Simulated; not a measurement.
# BiSb: structure types compared, part 2 of 3

2 trial structures of BiSb are relaxed, then compared.

DFT PBE, scalar-relativistic, plane waves, PAW. The steps go on from the part before.

### 6 The relaxation (candidate B)

Input file input.yaml:

```yaml
crystal:
  lattice:
    - [6.5928345017, 0.0, 0.0]
    - [-3.2964172509, 5.7095621615, 0.0]
    - [0.0, 0.0, 5.3192187457]
  atoms:
    - { symbol: Sb, position: [0.0, 0.0, 0.0] }
    - { symbol: Sb, position: [0.3333333333, 0.6666666667, 0.5] }
    - { symbol: Sb, position: [0.6666666667, 0.3333333333, 0.5] }
    - { symbol: Bi, position: [0.5, 0.0, 0.0] }
    - { symbol: Bi, position: [0.5, 0.5, 0.0] }
    - { symbol: Bi, position: [0.0, 0.5, 0.0] }
basis:
  ecutwfc: 420
kpoints:
  mp_grid: { grid: [6, 6, 8] }
hamiltonian:
  xc: pbe
scf:
  occupations: { method: gaussian, width: 0.1 }
output:
  forces: true
  stress: true
  eigenvalues: true
relax:
  adjacent_minimum: "off"
  f_tol: 0.01
  max_steps: 80
  cell: { stress_tol: 0.05 }
```

Run with:

```bash
$ dft run input.yaml --threads 1 --pin off --max-ram 2560MiB --backend cpu --events-out ev --progress --plain --runs-dir out
```

Output:

```text
Warning: RAYON_NUM_THREADS=1 ignored (pool sized by the plan → 1); use --threads N
Engine: dft, aarch64-unknown-linux-gnu
Pseudopotentials: kind: paw
Pseudopotential: Sb, paw, valence charge 15, recommended cutoff 420 eV (normal), Sb.paw
Pseudopotential: Bi, paw, valence charge 15, recommended cutoff 420 eV (normal), Bi.paw
Functional definition: PBE
  parameter kappa = 0.804
  parameter beta = 0.06672455060314922
  exchange = pbe_x(kappa = kappa, mu = beta*pi^2/3)
  correlation = pbe_c(beta = beta)
Crystal: 6 atoms, lattice volume = 200.227 Å³
Basis set: ecut = 420 eV, 3869 PW (Γ), exchange–correlation on 90×90×72 points (8 copies of the dense FFT grid, shifted against one another)
Bands: 54, of which v1, the nominal top of the filled ones, is band 45 counted from 1 (44 counted from 0)
Symmetry: 24 space group operations
Space group: P6/mmm (ITA 191), of the structure as read, at distance tolerance 5.9e-5 Å
k-points: 35 of 288
Non-local potential: Sb, projectors of the file, l = 0: 2, l = 1: 2, l = 2: 2, l = 3: 2
Non-local potential: Bi, projectors of the file, l = 0: 2, l = 1: 2, l = 2: 2, l = 3: 2
PAW form: soft (Blöchl's): semilocal exchange-correlation on the pseudo side does not see the compensation charge
PAW one-centre angular grid: Sb, 590 points (default); XC on 64 Gauss nodes
PAW one-centre angular grid: Bi, 590 points (default); XC on 64 Gauss nodes
Initial density: superposition of atomic densities (neutral atoms: chi_scale 0, normalization atom), corrected by the library's trained network
Initial wavefunctions: pseudopotential atomic-orbital guess
Functional: x = pbe(κ = 0.804, μ = 0.2195149727645171), c = pbe(β = 0.06672455060314922)
SCF iter   1: F=—  HF=-56640.462491 eV  |F-HF|=—  |Δ(HF+E_count)|=         —  Δρ=2.34e-3  dr2=4.56e-2  ethr=1.77e-3  ⟨swp⟩=8.0  Hψ=7952  notcnv=0
preconditioner: auto → LDOS  [metal: Δε(μ)=0.025 eV  Ē_g=7.639 eV  σ=0.100 eV  W_gap=0.14  n_scr=46 (ndim 8)  ℏωp=14.4 eV  f_vac=0.061  D(μ)=5.49/eV (n_scr^D=32)  β→1.0]
SCF iter   2: F=—  HF=-56640.453271 eV  |F-HF|=—  |Δ(HF+E_count)|=   9.22e-3  Δρ=1.06e-3  dr2=2.30e-3  ethr=5.07e-5  ⟨swp⟩=2.1  Hψ=3441  notcnv=0  defer=1
SCF iter   3: F=—  HF=-56640.452827 eV  |F-HF|=—  |Δ(HF+E_count)|=   4.43e-4  Δρ=6.41e-4  dr2=6.74e-4  ethr=2.56e-6  ⟨swp⟩=2.0  Hψ=3403  notcnv=0  defer=1
SCF iter   4: F=—  HF=-56640.452435 eV  |F-HF|=—  |Δ(HF+E_count)|=   3.93e-4  Δρ=5.83e-5  dr2=8.48e-6  ethr=7.49e-7  ⟨swp⟩=2.0  Hψ=3395  notcnv=0  defer=1
SCF iter   5: F=—  HF=-56640.452363 eV  |F-HF|=—  |Δ(HF+E_count)|=   7.11e-5  Δρ=1.07e-5  dr2=2.26e-7  ethr=9.42e-9  ⟨swp⟩=2.0  Hψ=2244  notcnv=0  defer=1
SCF iter   6: F=-56640.452363 eV  HF=-56640.452364 eV  |F-HF|=7.72e-8  |Δ(HF+E_count)|=   1.00e-7  Δρ=5.37e-6  dr2=7.93e-8  ethr=1.11e-10  ⟨swp⟩=10.1  Hψ=9231  notcnv=0
SCF 1 converged in 6 iterations: F = -56640.452363 eV  dr2 = 7.93e-8
relax step   1: F+E_penalty+E_count = -56640.45236342 eV  Δ(F+E_penalty+E_count) = +0.000e0 eV  max|allowed force component| = 2.776e-17 eV/Å  Δτ_max = 0.0000 Å  P = +3.124 GPa  Ω = 200.227 Å³  (6 SCF iters, dr2 threshold 1.00e-7 eV, accepted)
Crystal: 6 atoms, lattice volume = 218.787 Å³
Basis set: ecut = 420 eV, 4325 PW (Γ), exchange–correlation on 90×90×72 points (8 copies of the dense FFT grid, shifted against one another)
Initial density: handed on by an earlier stage of this run
Initial wavefunctions: those handed on with the density
iter 1 solved again at ethr=1.33e-4 eV; its pass at ethr=3.10e-3 eV (dr2=1.19e-1 eV) is discarded
SCF iter   1: F=—  HF=-56640.628715 eV  |F-HF|=—  |Δ(HF+E_count)|=         —  Δρ=3.35e-3  dr2=1.20e-1  ethr=1.33e-4  ⟨swp⟩=1.2  Hψ=10856  notcnv=0
preconditioner: auto → LDOS  [metal: Δε(μ)=0.010 eV  Ē_g=7.255 eV  σ=0.100 eV  W_gap=0.06  n_scr=44 (ndim 8)  ℏωp=13.8 eV  f_vac=0.074  D(μ)=7.83/eV (n_scr^D=58)  β→1.0]
SCF iter   2: F=—  HF=-56640.617892 eV  |F-HF|=—  |Δ(HF+E_count)|=   1.08e-2  Δρ=1.14e-3  dr2=1.47e-2  ethr=1.33e-4  ⟨swp⟩=1.1  Hψ=1895  notcnv=0
SCF iter   3: F=—  HF=-56640.616455 eV  |F-HF|=—  |Δ(HF+E_count)|=   1.44e-3  Δρ=2.19e-4  dr2=1.03e-4  ethr=1.63e-5  ⟨swp⟩=1.5  Hψ=1913  notcnv=0
SCF iter   4: F=—  HF=-56640.616381 eV  |F-HF|=—  |Δ(HF+E_count)|=   7.35e-5  Δρ=5.19e-5  dr2=1.03e-5  ethr=1.14e-7  ⟨swp⟩=2.0  Hψ=3327  notcnv=0
SCF iter   5: F=—  HF=-56640.616385 eV  |F-HF|=—  |Δ(HF+E_count)|=   4.22e-6  Δρ=2.26e-5  dr2=1.69e-6  ethr=1.14e-8  ⟨swp⟩=2.2  Hψ=3480  notcnv=0
SCF iter   6: F=-56640.616385 eV  HF=-56640.616385 eV  |F-HF|=3.19e-9  |Δ(HF+E_count)|=   3.21e-7  Δρ=4.93e-6  dr2=1.14e-7  ethr=6.67e-10  ⟨swp⟩=7.1  Hψ=8346  notcnv=0
SCF 2 converged in 6 iterations: F = -56640.616385 eV  dr2 = 1.14e-7
relax step   2: F+E_penalty+E_count = -56640.61638505 eV  Δ(F+E_penalty+E_count) = -1.640e-1 eV  max|allowed force component| = 1.889e-17 eV/Å  Δτ_max = 0.0000 Å  P = -1.111 GPa  Ω = 218.787 Å³  energy of the carried Pulay correction = -3.428e-3 eV  (6 SCF iters, dr2 threshold 6.00e-7 eV, accepted)
Crystal: 6 atoms, lattice volume = 215.572 Å³
Basis set: ecut = 420 eV, 4241 PW (Γ), exchange–correlation on 90×90×72 points (8 copies of the dense FFT grid, shifted against one another)
iter 1 solved again at ethr=3.63e-5 eV; its pass at ethr=3.10e-3 eV (dr2=3.27e-2 eV) is discarded
SCF iter   1: F=—  HF=-56640.688257 eV  |F-HF|=—  |Δ(HF+E_count)|=         —  Δρ=1.97e-3  dr2=3.24e-2  ethr=3.63e-5  ⟨swp⟩=2.1  Hψ=8900  notcnv=0
preconditioner: auto → LDOS  [metal: Δε(μ)=0.031 eV  Ē_g=7.328 eV  σ=0.100 eV  W_gap=0.17  n_scr=44 (ndim 8)  ℏωp=13.9 eV  f_vac=0.070  D(μ)=6.87/eV (n_scr^D=44)  β→1.0]
SCF iter   2: F=—  HF=-56640.685673 eV  |F-HF|=—  |Δ(HF+E_count)|=   2.58e-3  Δρ=6.62e-4  dr2=4.85e-3  ethr=3.60e-5  ⟨swp⟩=1.2  Hψ=1896  notcnv=0
SCF iter   3: F=—  HF=-56640.685257 eV  |F-HF|=—  |Δ(HF+E_count)|=   4.16e-4  Δρ=1.93e-4  dr2=1.00e-4  ethr=5.39e-6  ⟨swp⟩=2.0  Hψ=2183  notcnv=0
SCF iter   4: F=—  HF=-56640.685209 eV  |F-HF|=—  |Δ(HF+E_count)|=   4.76e-5  Δρ=5.67e-5  dr2=1.25e-5  ethr=1.11e-7  ⟨swp⟩=2.2  Hψ=3472  notcnv=0
SCF iter   5: F=-56640.685208 eV  HF=-56640.685208 eV  |F-HF|=2.69e-7  |Δ(HF+E_count)|=   1.56e-6  Δρ=1.22e-5  dr2=4.45e-7  ethr=6.67e-10  ⟨swp⟩=5.5  Hψ=9635  notcnv=0
SCF 3 converged in 5 iterations: F = -56640.685208 eV  dr2 = 4.45e-7
relax step   3: F+E_penalty+E_count = -56640.68520810 eV  Δ(F+E_penalty+E_count) = -6.882e-2 eV  max|allowed force component| = 1.234e-17 eV/Å  Δτ_max = 0.0000 Å  P = -0.568 GPa  Ω = 215.572 Å³  energy of the carried Pulay correction = -2.858e-3 eV  (5 SCF iters, dr2 threshold 6.00e-7 eV, accepted)
[... from here on, the SCF cycles and remarks between the steps are left out ...]
relax step   4: F+E_penalty+E_count = -56640.76346376 eV  Δ(F+E_penalty+E_count) = -7.826e-2 eV  max|allowed force component| = 4.626e-18 eV/Å  Δτ_max = 0.0000 Å  P = -0.447 GPa  Ω = 215.031 Å³  energy of the carried Pulay correction = -2.763e-3 eV  (5 SCF iters, dr2 threshold 6.00e-7 eV, accepted)
relax step   5: F+E_penalty+E_count = -56640.87328070 eV  Δ(F+E_penalty+E_count) = -1.098e-1 eV  max|allowed force component| = 1.108e-18 eV/Å  Δτ_max = 0.0000 Å  P = +0.301 GPa  Ω = 212.376 Å³  energy of the carried Pulay correction = -2.287e-3 eV  (6 SCF iters, dr2 threshold 6.00e-7 eV, accepted)
relax step   6: F+E_penalty+E_count = -56640.89216174 eV  Δ(F+E_penalty+E_count) = -1.888e-2 eV  max|allowed force component| = 1.108e-18 eV/Å  Δτ_max = 0.0000 Å  P = +0.350 GPa  Ω = 213.462 Å³  energy of the carried Pulay correction = -2.487e-3 eV  (5 SCF iters, dr2 threshold 6.00e-7 eV, accepted)
relax step   7: F+E_penalty+E_count = -56640.89339372 eV  Δ(F+E_penalty+E_count) = -1.232e-3 eV  max|allowed force component| = 2.891e-18 eV/Å  Δτ_max = 0.0000 Å  P = -0.122 GPa  Ω = 215.970 Å³  energy of the carried Pulay correction = -2.939e-3 eV  (4 SCF iters, dr2 threshold 3.39e-7 eV, accepted)
relax step   8: F+E_penalty+E_count = -56640.89389332 eV  Δ(F+E_penalty+E_count) = -4.996e-4 eV  max|allowed force component| = 3.469e-18 eV/Å  Δτ_max = 0.0000 Å  P = -0.013 GPa  Ω = 215.303 Å³  energy of the carried Pulay correction = -2.819e-3 eV  (4 SCF iters, dr2 threshold 5.47e-8 eV, accepted)
relax step   9: F+E_penalty+E_count = -56640.90323719 eV  Δ(F+E_penalty+E_count) = -9.344e-3 eV  max|allowed force component| = 3.469e-18 eV/Å  Δτ_max = 0.0000 Å  P = +0.081 GPa  Ω = 215.303 Å³  stress off target by 1.42e-1 GPa  SCF on the basis re-selected at this cell (its energy is not comparable with the rows above)  (7 SCF iters)
relax step  10: F+E_penalty+E_count = -56640.90394751 eV  Δ(F+E_penalty+E_count) = -7.103e-4 eV  max|allowed force component| = 3.469e-18 eV/Å  Δτ_max = 0.0000 Å  P = +0.061 GPa  Ω = 215.740 Å³  energy of the carried Pulay correction = -7.660e-5 eV  (5 SCF iters, dr2 threshold 5.02e-8 eV, accepted)
relax step  11: F+E_penalty+E_count = -56640.90395735 eV  Δ(F+E_penalty+E_count) = -9.835e-6 eV  max|allowed force component| = 2.590e-18 eV/Å  Δτ_max = 0.0000 Å  P = +0.005 GPa  Ω = 216.017 Å³  energy of the carried Pulay correction = -1.258e-4 eV  (3 SCF iters, dr2 threshold 1.43e-8 eV, accepted)
iter 1 solved again at ethr=2.67e-7 eV; its pass at ethr=3.10e-3 eV (dr2=2.40e-4 eV) is discarded
SCF iter   1: F=—  HF=-56640.904023 eV  |F-HF|=—  |Δ(HF+E_count)|=         —  Δρ=3.85e-5  dr2=1.00e-7  ethr=2.67e-7  ⟨swp⟩=3.2  Hψ=12702  notcnv=0
eigensolver tolerance schedule: the retry pair's looser diagonalisation over-reported the residual by 2396.12 of it (diagonalisation noise at 0.26 of the residual, at the tolerance the schedule requests for it); recorded, not acted on — ethr = c·dr2/N_el stays at c = 1.0e-1
SCF iter   2: F=—  HF=-56640.904096 eV  |F-HF|=—  |Δ(HF+E_count)|=   7.35e-5  Δρ=3.65e-6  dr2=2.30e-8  ethr=1.11e-10  ⟨swp⟩=3.1  Hψ=5073  notcnv=0
SCF iter   3: F=—  HF=-56640.904096 eV  |F-HF|=—  |Δ(HF+E_count)|=   2.32e-8  Δρ=1.04e-6  dr2=2.43e-9  ethr=2.56e-11  ⟨swp⟩=2.0  Hψ=3465  notcnv=0
SCF iter   4: F=—  HF=-56640.904096 eV  |F-HF|=—  |Δ(HF+E_count)|=   1.23e-8  Δρ=2.15e-7  dr2=1.06e-10  ethr=2.69e-12  ⟨swp⟩=2.0  Hψ=3463  notcnv=0
SCF iter   5: F=-56640.904096 eV  HF=-56640.904096 eV  |F-HF|=1.46e-11  |Δ(HF+E_count)|=  3.64e-10  Δρ=4.46e-8  dr2=6.20e-12  ethr=1.00e-12  ⟨swp⟩=6.9  Hψ=7954  notcnv=0
SCF 12 converged in 5 iterations: F = -56640.904096 eV  dr2 = 6.20e-12
relax step  12: F+E_penalty+E_count = -56640.90409634 eV  Δ(F+E_penalty+E_count) = -1.390e-4 eV  max|allowed force component| = 3.180e-18 eV/Å  Δτ_max = 0.0000 Å  P = +0.004 GPa  Ω = 216.017 Å³  stress off target by 4.61e-3 GPa  SCF on the basis re-selected at this cell (its energy is not comparable with the rows above)  (5 SCF iters)
basis re-selected at this cell: Δ(F+E_penalty+E_count) = -1.390e-4 eV, ΔP = -0.001 GPa vs the last step (what re-selecting the basis moved, of the pressure what is left beyond the Pulay correction that the steps carried, after the strain that the cell walked since its last selection, with what the two solves' SCF thresholds leave and, on support functions, any second-order correction that the steps lacked; it is no measure of the basis error at this ecutwfc). This SCF's stress stands 4.61e-3 GPa from its target on what of the cell is left free (relax.cell.stress_tol is 5.00e-2 GPa) and its largest allowed force component is 3.18e-18 eV/Å (relax.f_tol is 1.00e-2 eV/Å): within both
SCF converged after 5 iterations
Free energy (F): -56640.904096 eV
Harris-Foulkes:  -56640.904096 eV  (|F-HF|=1.46e-11)
Internal energy: -56640.884482 eV  (E = F + TS)
E sigma→0 (E₀):  -56640.894289 eV
Entropy (-TS):   -0.019614 eV (-3.269 meV/atom)
Fermi energy:    8.320320 eV
--- Per-component energies (eV) ---
  E_band       = -955.932069
  E_kinetic    = 1522.733261
  E_local      = -10433.705023  (includes V_loc(G=0)·N_el)
  E_nonlocal   = 2765.612076
  E_hartree    = 4122.978092
  E_xc         = -866.845951
  E_vxc        = -718.091915  (∫ρ·V_xc dr)
  E_paw        = -45713.518373  (= ΣΔE_a)
  E_vpaw       = -2338.435465  (= ΣTr[D̂ρ^β])
  E_aug_tail   = -0.001314  (compensation charges beyond the density's cutoff)
  E_ewald      = -8038.137249
  E_smearing   = -0.019614  (= −TS)
  E_closure    = -0.000000  (closes the sum)
  Σ components = -56640.904096   (vs F -56640.904096, Δ=0.00e0)
--- Forces (eV/Å), atoms counted from 1 ---
  atom   1  Sb    -0.00000000    -0.00000000     0.00000000
  atom   2  Sb     0.00000000    -0.00000000     0.00000000
  atom   3  Sb    -0.00000000     0.00000000    -0.00000000
  atom   4  Bi     0.00000000     0.00000000     0.00000000
  atom   5  Bi     0.00000000     0.00000000     0.00000000
  atom   6  Bi    -0.00000000    -0.00000000     0.00000000
  max |Σ_I F_I| component: 2.35e-28 eV/Å
--- Stress (GPa, compression-positive) ---
        0.004205       0.000000      -0.000000
        0.000000       0.004205       0.000000
       -0.000000       0.000000       0.004606
  P = ⅓ Tr σ = 0.0043 GPa (0.043 kbar)
--- Band table (eV; the first three rows and the last of 35) ---
  k-point 0: bands = ["-20.5106", "-20.5076", "-20.4982", "-20.4982", "-20.4971", "-20.4971", "-20.4476", "-20.4476", "-20.4446", "-20.4446", "-20.4418", "-20.4418", "-20.4239", "-20.4239", "-20.4169", "-14.6484", "-14.6368", "-14.6368", "-14.6201", "-14.5910", "-14.5807", "-14.5807", "-14.5800", "-14.5800", "-14.5625", "-14.5625", "-14.5581", "-14.5386", "-14.5386", "-14.5309", "-4.4765", "-2.1372", "-2.1372", "-1.0962", "0.0363", "1.6886", "4.3355", "4.3355", "4.5262", "6.8366", "7.4749", "7.8222", "7.8222", "8.0811", "8.0811", "8.2594", "8.2594", "8.9956", "9.9450", "11.4172", "11.4172", "11.7225", "11.9316", "11.9316"]
  k-point 1: bands = ["-20.5101", "-20.5074", "-20.4979", "-20.4979", "-20.4974", "-20.4974", "-20.4475", "-20.4475", "-20.4446", "-20.4446", "-20.4418", "-20.4418", "-20.4239", "-20.4239", "-20.4168", "-14.6486", "-14.6367", "-14.6367", "-14.6211", "-14.5897", "-14.5818", "-14.5818", "-14.5795", "-14.5795", "-14.5629", "-14.5629", "-14.5583", "-14.5378", "-14.5378", "-14.5309", "-4.3889", "-2.0936", "-2.0936", "-0.9959", "0.0253", "1.1028", "4.4161", "4.4161", "5.2657", "5.4802", "6.7036", "6.7036", "7.8562", "7.8562", "8.6792", "9.0127", "9.8089", "9.8089", "9.9830", "11.0840", "11.0840", "11.6840", "11.6840", "12.0235"]
  k-point 2: bands = ["-20.5090", "-20.5069", "-20.4982", "-20.4982", "-20.4973", "-20.4973", "-20.4473", "-20.4473", "-20.4448", "-20.4448", "-20.4418", "-20.4418", "-20.4240", "-20.4240", "-20.4164", "-14.6490", "-14.6365", "-14.6365", "-14.6236", "-14.5867", "-14.5844", "-14.5844", "-14.5783", "-14.5783", "-14.5636", "-14.5636", "-14.5588", "-14.5358", "-14.5358", "-14.5309", "-4.1412", "-1.9826", "-1.9826", "-0.7151", "-0.2691", "0.4012", "4.0915", "4.6336", "4.6336", "5.5326", "5.5326", "6.6153", "7.9093", "7.9093", "8.1444", "10.0785", "10.2293", "10.2293", "10.9243", "11.4190", "11.4190", "11.7159", "11.7159", "12.4503"]
  k-point 34: bands = ["-20.5069", "-20.5069", "-20.4993", "-20.4978", "-20.4978", "-20.4963", "-20.4480", "-20.4460", "-20.4460", "-20.4440", "-20.4417", "-20.4417", "-20.4241", "-20.4241", "-20.4158", "-14.6226", "-14.6124", "-14.6124", "-14.6043", "-14.6043", "-14.5847", "-14.5847", "-14.5795", "-14.5776", "-14.5733", "-14.5655", "-14.5655", "-14.5577", "-14.5577", "-14.5460", "-2.8751", "-2.8751", "-1.9418", "-0.8640", "-0.8640", "0.1488", "4.2956", "4.8284", "4.8284", "5.9896", "5.9896", "7.1004", "7.1004", "7.4348", "7.5580", "8.4686", "8.9540", "9.4128", "9.4128", "11.5615", "11.5615", "11.9395", "12.9895", "12.9895"]
--- Relaxed structure (10 steps of the walk, 10 accepted, 2 SCFs on fresh bases) ---
  F+E_penalty+E_count = -56640.90409634 eV   max|allowed force component| = 3.180e-18 eV/Å   (the final SCF, on the basis selected at the relaxed cell)
  cell:  # Å, volume = 216.0169 Å³
    - [7.302802755967819, 3.1976261820332154e-11, -1.8373115594746632e-44]
    - [-3.6514013780116015, 6.324412705479152, -3.633923273702454e-33]
    - [7.004450181815753e-34, -3.443854672726079e-33, 4.6771149212397995]
  atoms:
    - { symbol: Sb, position: [-1.4660040208742835e-34, -1.2235412038734254e-34, 5.121959765704852e-35] }
    - { symbol: Sb, position: [0.3333333333333333, 0.6666666666666669, 0.5] }
    - { symbol: Sb, position: [0.6666666666666667, 0.33333333333333337, 0.5] }
    - { symbol: Bi, position: [0.49999999999999994, 2.3112626915973232e-68, 4.2444819895862853e-35] }
    - { symbol: Bi, position: [0.49999999999999994, 0.5, -3.688471054886577e-35] }
    - { symbol: Bi, position: [-1.0110540584288908e-67, 0.5, -1.8483606748125487e-34] }
```

Wall time 3.6 min (1 thread of Arm Neoverse V2, shared host); peak memory 0.63 GiB.

The steps of the relaxation:

| step | E - E(step 1) (eV/cell) | largest force component (eV/Å) | pressure (GPa) | volume (Å³) |
| --- | --- | --- | --- | --- |
| 1 | 0.0000 | 0.0000 | 3.12 | 200.23 |
| 2 | -0.1640 | 0.0000 | -1.11 | 218.79 |
| 3 | -0.2328 | 0.0000 | -0.57 | 215.57 |
| 4 | -0.3111 | 0.0000 | -0.45 | 215.03 |
| 5 | -0.4209 | 0.0000 | 0.30 | 212.38 |
| 6 | -0.4398 | 0.0000 | 0.35 | 213.46 |
| 7 | -0.4410 | 0.0000 | -0.12 | 215.97 |
| 8 | -0.4415 | 0.0000 | -0.01 | 215.30 |
| 9 | -0.4509 | 0.0000 | 0.08 | 215.30 |
| 10 | -0.4516 | 0.0000 | 0.06 | 215.74 |
| 11 | -0.4516 | 0.0000 | 0.01 | 216.02 |
| 12 | -0.4517 | 0.0000 | 0.00 | 216.02 |

Step 1 is the start. Steps 9, 12 each repeat the geometry before them on a plane-wave basis chosen anew, so the energy can jump there without any move.

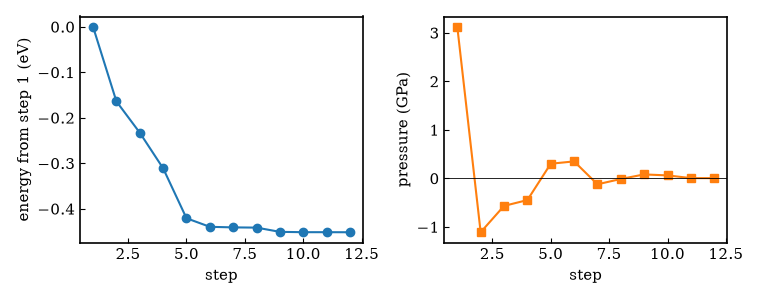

Energy and pressure along the relaxation.

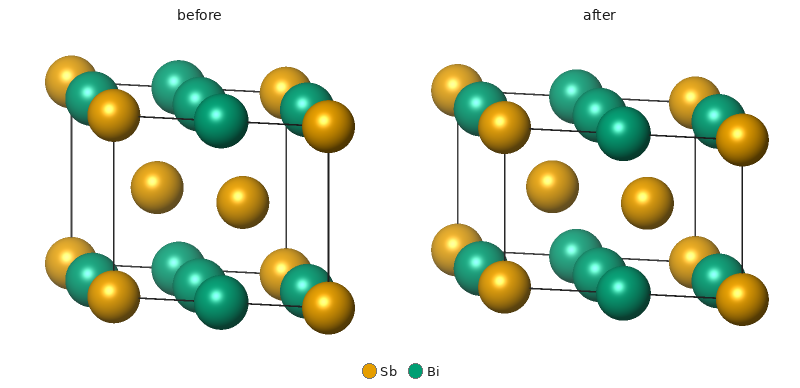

Before and after, at one scale.

|  | before | after | change |
| --- | --- | --- | --- |
| a (Å) | 6.593 | 7.303 | +10.8 % |
| b (Å) | 6.593 | 7.303 | +10.8 % |
| c (Å) | 5.319 | 4.677 | -12.1 % |
| volume (Å³/atom) | 33.37 | 36.00 | +7.9 % |
| shortest distance (Å) | 3.270 | 3.149 | -3.7 % |
| space group (0.01 Å) | P6/mmm | P6/mmm | same |

The run keeps the 24 symmetry operations of the start, so it could not have lowered the symmetry.

(Continued in part 3 of 3.)
